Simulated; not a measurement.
# InAs (F-43m): phonons and vibrational spectra, part 2 of 2

Task: relax InAs (F-43m), then find its harmonic phonons.

DFT PBEsol, scalar-relativistic, plane waves, PAW; PAW set soft_1.

So far. Step 3 (Tight relaxation): The forces vanish by symmetry and the pressure is 0.008 GPa, within the tolerances set. The cell now holds 28.19 Å³/atom. Step 4 (Zone-centre response): Before it was imposed, the acoustic sum rule was missed by 5.2e-5 eV/Å². Small misses are needed for a sound result but don't prove that mesh and cutoff are converged. The lowest optical mode is real, 208 cm⁻¹. The relaxed cell has a = 6.087 Å (conventional setting).

The database entry behind the starting cell differs from later determinations by our own check (about 0.4 % short), so it need not match the best structure at ambient conditions.

## (5) The dispersion

Stability and thermal properties need the whole zone. Linear response on a 4×4×4 q mesh gives force constants as far as a supercell of that size would.

Input file input.yaml:

```yaml
crystal:
  lattice:
    - [0.0, 3.0435397065, 3.0435397065]
    - [3.0435397065, 0.0, 3.0435397065]
    - [3.0435397065, 3.0435397065, 0.0]
  atoms:
    - { symbol: In, position: [0.0, 0.0, 0.0] }
    - { symbol: As, position: [0.25, 0.25, 0.25] }
kpoints:
  mp_grid: { grid: [12, 12, 12] }
hamiltonian:
  xc: pbesol
  pseudopotentials: { kind: paw, paw: { folder: soft_1 }, xc_functional: pbe }
scf:
  occupations: { method: methfessel_paxton, width: 0.2 }
output:
  eigenvalues: true
phonons:
  method: dfpt
  qmesh: [4, 4, 4]
  temperatures: { t_max: 1000, t_step: 50 }
  qpath:
    path:
      - [[0.0, 0.0, 0.0], [-0.5, -0.5, 0.0], [-0.375, -0.375, 0.25]]
      - [[-0.375, 0.0, 0.375], [0.0, 0.0, 0.0], [0.0, 0.0, 0.5], [-0.5, -0.25, 0.25], [-0.5, -0.5, 0.0]]
    npoints: 10
```

Run with:

```bash
$ dft run input.yaml --threads 4 --pin off --max-ram 10240MiB --backend cpu --events-out ev --progress --plain --runs-dir out
```

Numbers of over 12 decimals in the logs are rounded to 6 here.

What it wrote:

```text
Warning: phonons: the dynamical matrix that this run interpolates holds no multipole term above the dipole-dipole one, and a site of this crystal is no centre of inversion, so its interpolated transverse optical and acoustic branches and sound speeds can stay off near Gamma, and the density of states and the thermodynamics with them. What a run solves at a wave vector of phonons.qpoints, Gamma apart, where the deck admits one, is free of this, and under fd what a larger phonons.supercell samples
[...]
Crystal: 2 atoms, lattice volume = 56.385 Å³
Basis set: ecut = 420 eV, 1067 PW (Γ), exchange–correlation on 60×60×60 points (8 copies of the dense FFT grid, shifted against one another)
Bands: 18, of which v1, the nominal top of the filled ones, is band 14 counted from 1 (13 counted from 0)
Symmetry: 24 space group operations
k-points: 72 of 1728 (time reversal used)
[...]
SCF iter   1: F=—  HF=-10338.986117 eV  |F-HF|=—  |Δ(HF+E_count)|=         —  Δρ=2.82e-2  dr2=3.59e-1  ethr=3.10e-3  ⟨swp⟩=5.1  Hψ=6534  notcnv=0
[...]
SCF iter  10: F=-10338.896389 eV  HF=-10338.896389 eV  |F-HF|=0.00e0  |Δ(HF+E_count)|=  1.82e-11  S|Δr|=    0.00e0  Δρ=2.27e-8  dr2=1.61e-13  ethr=1.00e-12  ⟨swp⟩=5.4  Hψ=5029  notcnv=0
SCF 1 converged in 10 iterations: F = -10338.896389 eV  dr2 = 1.61e-13
[...]
SCF iter   3: F=-10338.896389 eV  HF=-10338.896389 eV  |F-HF|=0.00e0  |Δ(HF+E_count)|=  1.82e-12  S|Δr|=    0.00e0  Δρ=4.38e-8  dr2=6.15e-13  ethr=1.00e-12  ⟨swp⟩=2.0  Hψ=3155  notcnv=0
SCF 2 converged in 3 iterations: F = -10338.896389 eV  dr2 = 6.15e-13
k-points: 280 of 1728 (irreducible under 4 space group operations, time reversal used)
[...]
SCF iter   3: F=-10338.896565 eV  HF=-10338.896565 eV  |F-HF|=3.64e-12  |Δ(HF+E_count)|=  5.46e-11  Δρ=1.97e-7  dr2=1.89e-11  ethr=1.00e-12  ⟨swp⟩=6.0  Hψ=20646  notcnv=0
WARN: a fill by count may have filled part of one level: at k-index 0 the highest filled band, 7.277212 eV, and the lowest empty band, 7.277212 eV, stand 5.329e-15 eV apart, within the solve's uncertainty, 1.000e-5 eV. If they are one level, whatever splits it, however little, can move the result. A smearing (`scf.occupations.method` with a `width`) well over the split that the run's distortions make, where the deck  [...]
SCF 3 converged in 3 iterations: F = -10338.896565 eV  dr2 = 1.89e-11
NSCF: frozen V_eff on 37 k-points
phonons: the run's symmetry doesn't show that the Born effective charges vanish, and it interpolates frequencies without the dipole-dipole term. In a polar insulator or semiconductor they then lack LO-TO splitting, and the branches near Gamma, sound speeds, density of states, thermodynamics and thermal conductivity can be off. Where the input admits it, phonons.dielectric: true or phonons.non_analytic_term supplies t [...]
[...]
DFPT response loops at q = (0, 0, 0) (fractional): preconditioner auto → Kerker (q_TF=auto, 2.428 Å⁻¹) (partly filled bands, converged f_vac=0.092); β = 1.00, the filter's whole step (`scf.mixing.beta` (0.50) is not read by the response loops under this deck's `scf.mixing.preconditioner`; to damp them name `kerker` or `kerker_dos`, under which they read `scf.mixing.beta`, and type it under 1.00, their step now; both keys bind the ground state too); Broyden in place of MSR1
[...]
SCF converged after 10 iterations
[...]
Free energy (F): -10338.896389 eV
[...]
Internal energy: -10338.896832 eV  (E = F + TS)
E sigma→0 (E₀):  -10338.896500 eV
Entropy (-TS):   0.000443 eV (0.222 meV/atom)
Fermi energy:    7.321092 eV
[...]
--- Band table (eV; the first three rows and the last of 72) ---
  k-point 0: bands = [... 10 lower, -4.4882, 6.8893, 7.2772, 7.2772, 7.2772, 11.1364, 11.1364, 11.1364]
  k-point 1: bands = [... 10 lower, -4.4177, 5.9342, 7.1880, 7.1880, 7.9895, 11.1505, 11.2689, 11.2689]
  k-point 2: bands = [... 10 lower, -4.2139, 4.7377, 6.9710, 6.9710, 8.4038, 11.4897, 11.5721, 11.5721]
  k-point 71: bands = [... 10 lower, -2.4979, 1.6285, 4.3780, 4.4615, 11.3742, 11.4840, 12.1527, 13.2544]
--- Phonons (Γ-DFPT): 2 representative perturbations + reference (Σ response iterations 6) ---
  ASR residual: 5.154e-5 → 0.000e0 eV/Å²; symmetrization residual: 1.410e-5 eV/Å²
  ASR residual per site (eV/Å²): 5.15e-5 4.10e-5
  Γ frequencies (cm⁻¹): 0.00 0.00 0.00 207.97 207.97 207.97
--- Phonons (arbitrary-q DFPT): 8 irreducible q on the 4×4×4 mesh ---
  q = [0.0000, 0.0000, 0.0000] (star 1, of the zone-centre solve; hermiticity 3.91e-6, symmetrization 2.94e-12): -0.00 -0.00 -0.00 207.97 207.97 207.97
  q = [0.0000, 0.0000, 0.2500] (star 8, 2 solved perturbations on 936 of 1728 k-point pairs; hermiticity 3.47e-6, symmetrization 1.05e-12): 34.69 34.69 96.37 208.50 208.50 219.34
[...]
q = [0.0000, 0.2500, 0.2500] (star 6, 4 solved perturbations in 1608 linear systems a pass and spin channel, the states on 510 of 1728 k-point pairs; hermiticity 3.50e-6, symmetrization 4.52e-13): 46.22 46.22 99.23 207.56 207.56 220.34
[...]
sum rule: each row above includes the acoustic sum rule's correction from the zone centre's row sums; it moved no ω² by more than (0.39 cm⁻¹)²
  mesh force constants: q→R imaginary residual 2.05e-18; ASR residual 5.154e-5 → 0.000e0 eV/Å²; symmetrization residual 7.994e-15 eV/Å²
  interpolated dispersion: 62 rows × 6 modes
  density of states and harmonic sums: on the 20×20×20 q-mesh, interpolated from the force constants of a 4×4×4 supercell (no non-analytic term)
  largest difference from the sums on the solved wave vectors: F 1.22e-2 eV, S 1.62e-5 and C_V 4.01e-6 eV/K
  zero-point energy: 0.052917 eV/cell   skipped modes (ω ≤ 0): 3   left out of the sums: 6.25e-5 of the cell's modes: C_V's classical limit lies that fraction below 3 k_B per atom; for a crystal, a wire or a layer, F and S can be off by more, and a phonons.interpolated_qmesh denser along its periods is the remedy for the sampling
```

Wall time 3.9 min (4 threads of Intel Xeon 6975P-C (Granite Rapids), shared host); peak memory 3.9 GiB; 14 min of CPU time.

Numbers from this step:

```
sum-rule residual before enforcement                       : 5.15e-5 eV/Å²
lowest frequency on the path                               : 0 cm⁻¹
highest frequency on the path or at a solved wavevector    : 222.2 cm⁻¹
mean frequency                                             : 142.3 cm⁻¹
Debye temperature (second moment)                          : 295 K
logarithmic mean frequency                                 : 119.5 cm⁻¹
lowest mode on the q mesh (acoustic modes at Γ apart)      : 34.69 cm⁻¹
zero-point energy per atom                                 : 26.46 meV
heat capacity at 300 K                                     : 23.79 J/(mol atoms K)
vibrational entropy at 300 K                               : 39.43 J/(mol atoms K)
edges of the widest gap between branches, on path and mesh : 164.5, 177.2 cm⁻¹
```

Frequencies (cm⁻¹) solved at each irreducible wavevector; negative means imaginary. Frequencies by wavevector, by row:

```
q in reciprocal lattice units  star  mode 1  mode 2  mode 3  mode 4  mode 5  mode 6
                        0 0 0     1       0       0       0     208     208     208
                     0 0 0.25     8    34.7    34.7    96.4   208.5   208.5   219.3
                     0 0 -0.5     4    40.8    40.8   147.5   200.1   209.3   209.3
                  0 0.25 0.25     6    46.2    46.2    99.2   207.6   207.6   220.3
                  0 0.25 -0.5    24    49.3    66.9   135.4     192   208.5   218.5
                 0 0.25 -0.25    12      48    67.4   120.9   194.4   207.5   221.1
                  0 -0.5 -0.5     3    48.5    48.5   164.5   191.9   209.8   209.8
              0.25 -0.5 -0.25     6    60.5    73.2   144.6   177.2   210.3   220.6
```

Interpolated from a 4×4×4 q mesh. Phonon branches along the path, in cm⁻¹:

```
    point  branch 1  branch 2  branch 3  branch 4  branch 5  branch 6
        Γ         0         0         0       208       208       208
        X        48        48       164       192       210       210
        U        54        65       149       182       209       220
jump to K        54        65       149       182       209       220
        Γ         0         0         0       208       208       208
        L        41        41       148       200       209       209
        W        61        73       145       177       210       221
        X        48        48       164       192       210       210
```

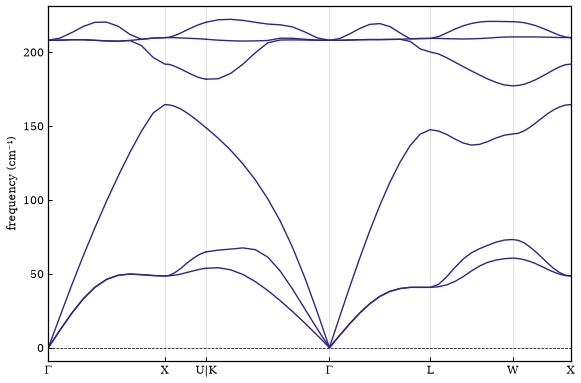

Phonon branches along the path.

The phonon density of states has structure finer than the step of the table below, so its rows give means over 20 cm⁻¹, whole bins alone (the curve runs from 1 to 223 cm⁻¹). Peaks (cm⁻¹: height): 51.0: 0.0941, 209.0: 0.498, 219.0: 0.180.

Tetrahedra on a 20×20×20 mesh, mean over bins of 2 cm-1. Interpolated from a 4×4×4 q mesh. Table of phonon density of states by wavenumber; means over each step:

```
wavenumber (cm⁻¹)  phonon density of states (1/cm⁻¹/cell)
               20                                 0.00312
               40                                  0.0339
               60                                  0.0630
               80                                 0.00423
              100                                 0.00533
              120                                  0.0121
              140                                  0.0254
              160                                 0.00293
              180                                  0.0167
              200                                  0.0703
```

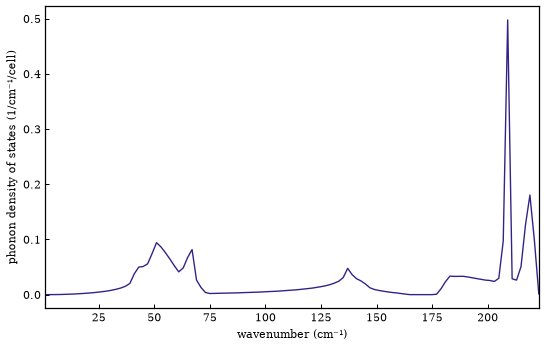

Phonon density of states against wavenumber.

The partial phonon density of states has structure finer than the step of the table below, so its rows give means over 10 cm⁻¹, whole bins alone (the curve runs from -10 to 239 cm⁻¹). Peaks (cm⁻¹: height): As 51.0: 0.0271, 209.1: 0.154, 218.5: 0.0939; In 51.0: 0.0585, 65.1: 0.0461, 137.1: 0.0317, 209.1: 0.0781, 218.5: 0.0382.

Phonopy on the run's constants, 17x17x17 mesh, Gaussian sigma 2.0 cm-1. Interpolated from a 4×4×4 q mesh. Table of partial phonon density of states by wavenumber; means over each step; values in 1/cm⁻¹/cell:

```
wavenumber (cm⁻¹)       As       In
                0   2.6e-5   3.9e-5
               10   2.7e-4   4.3e-4
               20  0.00114  0.00183
               30  0.00294  0.00496
               40   0.0111   0.0204
               50   0.0231   0.0490
               60   0.0173   0.0405
               70  0.00921   0.0221
               80   9.5e-4  0.00168
               90  0.00130  0.00235
              100  0.00179  0.00348
              110  0.00245  0.00522
              120  0.00336  0.00836
              130  0.00473   0.0161
              140  0.00479   0.0261
              150   1.0e-3  0.00914
              160   1.6e-4  0.00257
              170   1.3e-4   8.1e-5
              180   0.0157  0.00163
              190   0.0255  0.00574
              200   0.0233  0.00949
              210   0.0913   0.0452
              220   0.0577   0.0232
              230   5.2e-4   1.9e-4
```

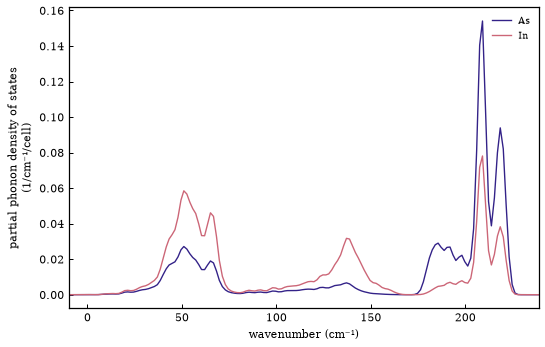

Partial phonon density of states, plotted against wavenumber.

Second derivatives of the energy by pair, one row for each kind of neighbour of each atom listed. Each entry sums the pair over the periodic images of the supercell that the q mesh stands for, and in a polar crystal it holds the long-range dipole part too. Force constants by pair, by row:

```
atom  neighbour  distance (Å)  third of the trace (eV/Å²)  along the pair's line (eV/Å²)
 In1     itself             0                       7.694                              –
 In1         As         2.636                      -1.912                         -5.026
 In1         In         4.304                      0.0119                        -0.4068
 In1         As         5.047                      0.0033                         0.0696
 In1         In         6.087                     -0.0172                        -0.0418
 In1         As         6.633                      0.0061                         0.1193
 In1         In         7.455                     -0.0224                         -0.059
 As2     itself             0                       8.896                              –
 As2         In         2.636                      -1.912                         -5.026
 As2         As         4.304                     -0.0996                        -0.3714
 As2         In         5.047                      0.0033                         0.0696
 As2         As         6.087                     -0.0031                        -0.0161
 As2         In         6.633                      0.0061                         0.1193
 As2         As         7.455                     -0.0085                        -0.0271
```

Harmonic thermodynamic functions per atom, from the density of states. Interpolated from a 4×4×4 q mesh. Thermodynamic functions, by row:

```
T (K)  F_vib (meV/atom)  S (J/mol-atom/K)  C_V (J/mol-atom/K)
    0             26.46                 0                   0
   50              25.2             6.675               9.597
  100             19.29             15.97               17.32
  200             -5.07             30.02               22.48
  300            -41.34             39.43               23.79
  400            -85.95             46.35               24.28
  500            -136.9             51.79               24.51
  600              -193             56.27               24.64
  700            -253.3             60.08               24.72
  800            -317.3             63.38               24.77
  900            -384.6             66.31               24.81
 1000            -454.7             68.92               24.83
```

Harmonic mean-square displacement, third of the trace. Interpolated from a 4×4×4 q mesh. Mean square displacements, by row:

```
T (K)  In1 U_eq (Å²)  As2 U_eq (Å²)
    0        0.00184        0.00191
  100        0.00491        0.00437
  300        0.01385        0.01181
  600        0.02753        0.02335
```

Symmetry leaves 8 wavevectors to solve. The lowest mode among them, the acoustic zeros apart, lies at q = (0, 0, 0.25) and is real, 34.7 cm⁻¹.

## (6) Isotope substitution

An isotope changes the mass and not the force constants, so no new electronic calculation is needed; the shifts show which modes move this element.

The same force constants with the mass of In changed from 114.818 to 112.904 u (phonopy, no LO-TO term). Both lists are sorted by frequency; levels can cross, so a row need not hold one and the same mode. Modes under 3 cm⁻¹ are left out. Isotope shifts, by row:

```
          q  rank  natural mass (cm⁻¹)  changed mass (cm⁻¹)
      0 0 0     4                  208                208.7
      0 0 0     5                  208                208.7
      0 0 0     6                  208                208.7
   0 0 0.25     1                34.69                34.88
   0 0 0.25     2                34.69                34.88
   0 0 0.25     3                96.37                 96.9
   0 0 0.25     4                208.5                209.2
   0 0 0.25     5                208.5                209.2
   0 0 0.25     6                219.3                  220
   0 0 -0.5     1                40.79                41.01
   0 0 -0.5     2                40.79                41.01
   0 0 -0.5     3                147.5                148.6
   0 0 -0.5     4                200.1                200.3
   0 0 -0.5     5                209.3                209.9
   0 0 -0.5     6                209.3                209.9
0 0.25 0.25     1                46.22                46.48
0 0.25 0.25     2                46.22                46.48
0 0.25 0.25     3                99.23                99.76
0 0.25 0.25     4                207.6                208.1
0 0.25 0.25     5                207.6                208.1
0 0.25 0.25     6                220.3                  221
```

A mode of this element alone would shift by +0.84 %. The highest zone-centre frequency without the field goes from 208.0 to 208.7 cm⁻¹ (+0.3 %). The product of the frequency ratios over all optical modes at Γ is 1.010; the product rule, (m/m′)^(3k/2) (M′/M)^(3/2) with k = 1 such atoms and M the mass of the cell, gives 1.010.

## (7) What came out

| Property | Result |
| --- | --- |
| space group after relaxation (within 0.01 Å) | F-43m |
| volume per atom | 28.2 Å³ |
| electronic character | no gap on this mesh |
| highest optical mode at the zone centre (no LO-TO term) | 208 cm⁻¹ |
| lowest optical zone-centre mode | 208 cm⁻¹ |
| lowest mode on the q mesh (acoustic modes at Γ apart) | 34.7 cm⁻¹ |
| highest frequency on the path or at a solved wavevector | 222 cm⁻¹ |
| zero-point energy per atom | 26.5 meV |
| heat capacity at 300 K | 23.8 J/(mol atoms K) |
| vibrational entropy at 300 K | 39.4 J/(mol atoms K) |
| Debye temperature (second moment) | 295 K |
| imaginary modes on the 4×4×4 q mesh | none |

The structure is a minimum as far as tested: no mode is imaginary at the 8 irreducible wavevectors of the 4×4×4 mesh, and the softest away from the acoustic zeros lies at 35 cm⁻¹. The optical modes at Γ form one degenerate level at 208 cm⁻¹. On the path and the mesh, the widest gap between branches runs from 164 to 177 cm⁻¹. Where the functional closes the gap at Γ, the partly filled states at that one point of a Γ-centred mesh soften the zone-centre modes by up to a few per cent. With no gap, or one that is small against the smearing, the frequencies hang on the k mesh and the smearing, most of all near Kohn anomalies. A semilocal functional can close a gap that the real compound would have, so the metallic treatment may be an artefact of the level. The PAW files were made for PBE and serve the other functionals too. These are harmonic frequencies at zero temperature: anharmonic shifts, linewidths and thermal expansion are left out.

[Logs are printed without paths, hosts, clocks, repeated set-up lines and the standing remarks that a program may print on its own settings, such as how far it seeks lower states.]

[Hosts, paths, dates, database ids (printed as entryN), source tags and the programs' standing remarks are cut or masked in the printed files.]
